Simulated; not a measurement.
## SiC20: geometry relaxation (part 1 of 4)

The run: geometry relaxation of SiC20 (slab, 21 atoms in the cell). Method and program: DFT PBE, scalar-relativistic, plane waves, PAW, PAW set soft_1, spin-polarised.

The structure derives from an entry of the Crystallography Open Database. The input holds or restrains some coordinates. Forces given for the steps count only the free coordinates. Figures and captions count atoms from 1; the log counts them from 0 in places.

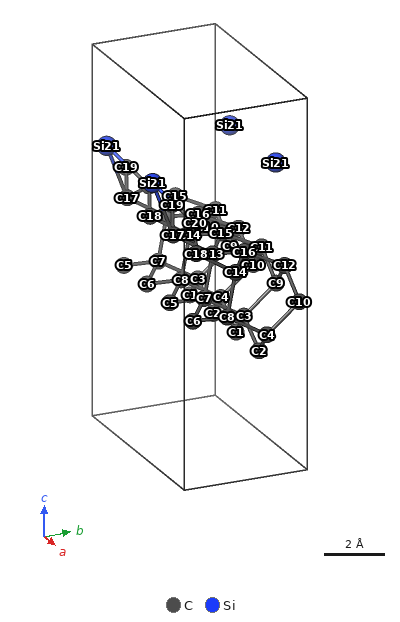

The structure as given in the input (ball-and-stick view of the 2 × 1 repeat of the cell, with the vacuum cut short, seen slightly off an axis; atoms are numbered from 1 in the order of the input). An atom can appear more than once, as a periodic image.

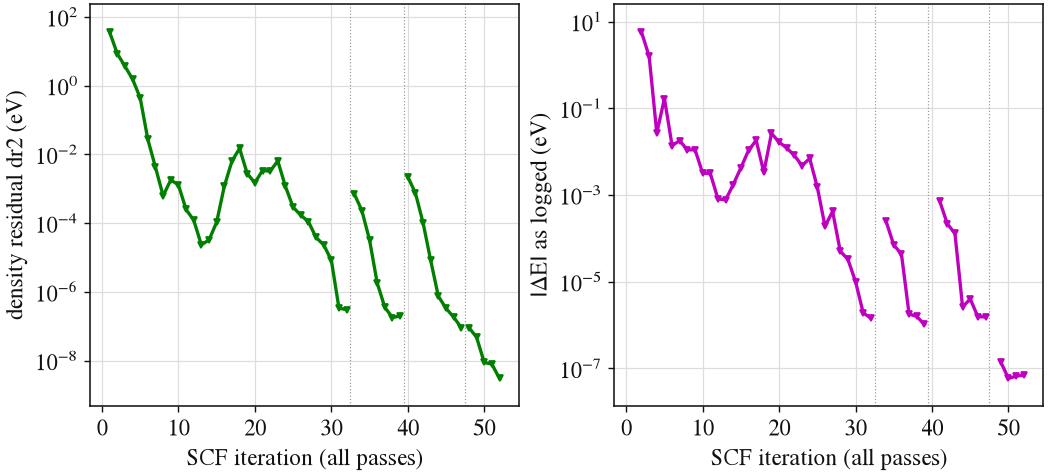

Convergence of the self-consistent field: density residual dr2 and size of the energy change against the SCF iteration. The dotted lines part the SCF passes of the relaxation: geometry steps, rejected trials and re-solves on a re-selected basis. The passes take 32, 7, 8 and 5 iterations.

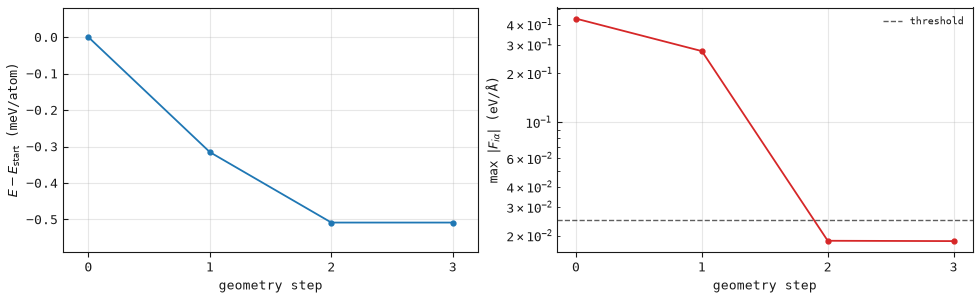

Progress of the restrained relaxation, step by step (the first geometry is step 0 here and step 1 in the log).

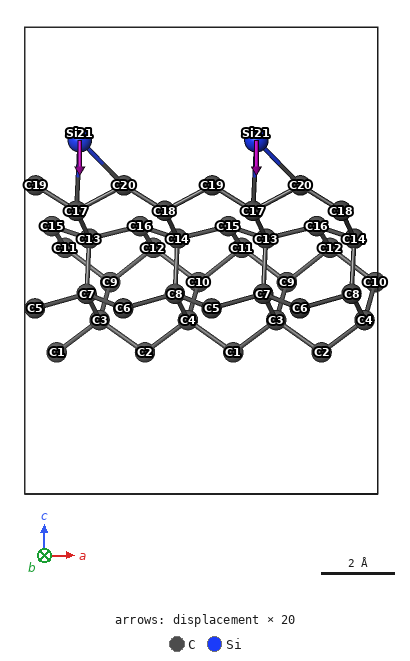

The starting structure with the displacements as pink arrows, magnified 20 times (ball-and-stick view of the 2 × 1 repeat of the cell, with the vacuum cut short, along the b axis). Si21 moves most: 0.049 Å. C stays in place. The cell doesn't change. Among the contacts that change: C17–Si21 2.128 → 2.083 Å, C20–Si21 1.954 → 1.923 Å. Over 3 geometry steps the energy falls by 0.5 meV per atom. The largest force component goes from 0.44 to 0.018 eV/Å. (Atoms are counted from 1 in the order of the input.)

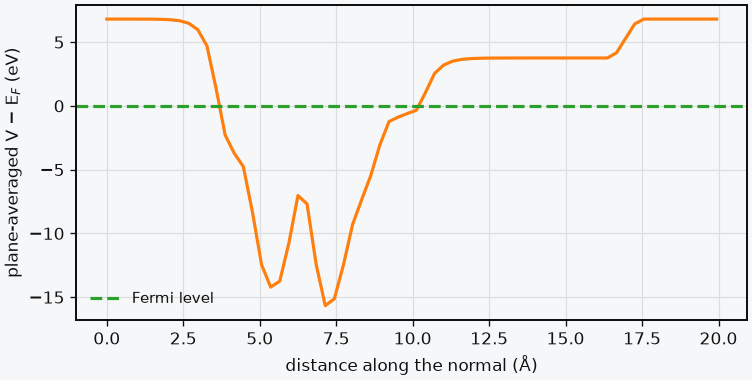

Plane average of the electrostatic potential energy of an electron across the cell, from the Fermi level. The vacuum level lies 3.76 eV above the Fermi level on the upper side and 6.81 eV on the lower.

The input that produced these results follows, with the program's output.

## Input file
```yaml
crystal:
  lattice:
    - [5.0231639045, 0.0, 0.0]
    - [-1.2557909761, 4.7123390246, 0.0]
    - [0.0, 0.0, 20.0881796772]
  atoms:
    - { symbol: C, position: [0.1817270502, 0.7269082006, 0.199122074] }
    - { symbol: C, position: [0.6817270502, 0.7269082006, 0.199122074] }
    - { symbol: C, position: [0.4247982875, 0.69919315, 0.2431906911] }
    - { symbol: C, position: [0.9247982875, 0.69919315, 0.2431906911] }
    - { symbol: C, position: [0.058675399, 0.2347015958, 0.2591995189] }
    - { symbol: C, position: [0.558675399, 0.2347015958, 0.2591995189] }
    - { symbol: C, position: [0.3511126075, 0.40445043, 0.2791662131] }
    - { symbol: C, position: [0.8511126075, 0.40445043, 0.2791662131] }
    - { symbol: C, position: [0.484989719, 0.9399588759, 0.295175041] }
    - { symbol: C, position: [0.984989719, 0.9399588759, 0.295175041] }
    - { symbol: C, position: [0.2292626802, 0.9170064981, 0.3420782789] }
    - { symbol: C, position: [0.7292626802, 0.9170064981, 0.3420782789] }
    - { symbol: C, position: [0.3665495789, 0.4663725098, 0.3546958363] }
    - { symbol: C, position: [0.8665495789, 0.4663725098, 0.3546958363] }
    - { symbol: C, position: [0.1543040109, 0.6171751839, 0.3717670282] }
    - { symbol: C, position: [0.6543040109, 0.6171751839, 0.3717670282] }
    - { symbol: C, position: [0.293385464, 0.1737953817, 0.3927986236] }
    - { symbol: C, position: [0.793385464, 0.1737953817, 0.3927986236] }
    - { symbol: C, position: [0.0625066296, 0.250342658, 0.4275240373] }
    - { symbol: C, position: [0.5625066296, 0.250342658, 0.4275240373] }
    - { symbol: Si, position: [0.3125066296, 1.000342658, 0.4893736671], spin: 2.0 }
basis:
  ecutwfc: 420
kpoints:
  mp_grid: { grid: [6, 6, 1] }
hamiltonian:
  xc: pbe
  pseudopotentials: { kind: paw, paw: { folder: soft_1 } }
scf:
  occupations: { method: gaussian, width: 0.05 }
output:
  forces: true
  eigenvalues: true
  populations: true
magnetization:
  spin_polarized: true
relax:
  adjacent_minimum: "off"
  f_tol: 0.025
  max_steps: 16
  constraints:
    - { sites: [0, 1, 2, 3, 4, 5, 6, 7, 8, 9, 10, 11, 12, 13, 14, 15, 16, 17, 18, 19] }
    - { sites: [20], fix: xy }
efield:
  axis: 3
  dipole_correction: true
  ramp_width: 0.04
```

Command:
```bash
dft run input.yaml --threads 4 --pin off --max-ram 12288MiB --backend cpu --events-out ev --progress --plain --runs-dir out
```

## What the program printed
```
Engine: dft, aarch64-unknown-linux-gnu
Pseudopotentials: kind: paw
Pseudopotential: C, paw, valence charge 4, recommended cutoff 420 eV (normal), [file]
Pseudopotential: Si, paw, valence charge 4, recommended cutoff 420 eV (normal), [file]
Functional definition: PBE
  parameter kappa = 0.804
  parameter beta = 0.06672455060314922
  exchange = pbe_x(kappa = kappa, mu = beta*pi^2/3)
  correlation = pbe_c(beta = beta)
Crystal: 21 atoms, lattice volume = 475.504 Å³
Basis set: ecut = 420 eV, 9291 PW (Γ), exchange–correlation on 72×72×270 points (8 copies of the dense FFT grid, shifted against one another)
Bands: 64, of which v1, the nominal top of the filled ones, is band 42 counted from 1 (41 counted from 0)
Symmetry: 1 space group operations
k-points: 20 of 36 (time reversal used)
Non-local potential: C, projectors of the file, l = 0: 2, l = 1: 2, l = 2: 1
Non-local potential: Si, projectors of the file, l = 0: 2, l = 1: 2, l = 2: 1
PAW form: soft (Blöchl's): semilocal exchange-correlation on the pseudo side does not see the compensation charge
PAW one-centre angular grid: C, 110 points (default); XC on 64 Gauss nodes
PAW one-centre angular grid: Si, 110 points (default); XC on 64 Gauss nodes
Initial density: superposition of atomic densities (neutral atoms: chi_scale 0, normalization atom)
Starting moments: Σ|m| = 2 μB on 1 of 21 sites
Initial wavefunctions: pseudopotential atomic-orbital guess
Functional: x = pbe(κ = 0.804, μ = 0.2195149727645171), c = pbe(β = 0.06672455060314922)
```

Time and hardware: the PBE relaxation behind this (21 atoms in its input) took 4 min on 4 threads of Arm Neoverse V2, with a peak memory of 1.6 GiB. The host was shared, and the program was a development build.
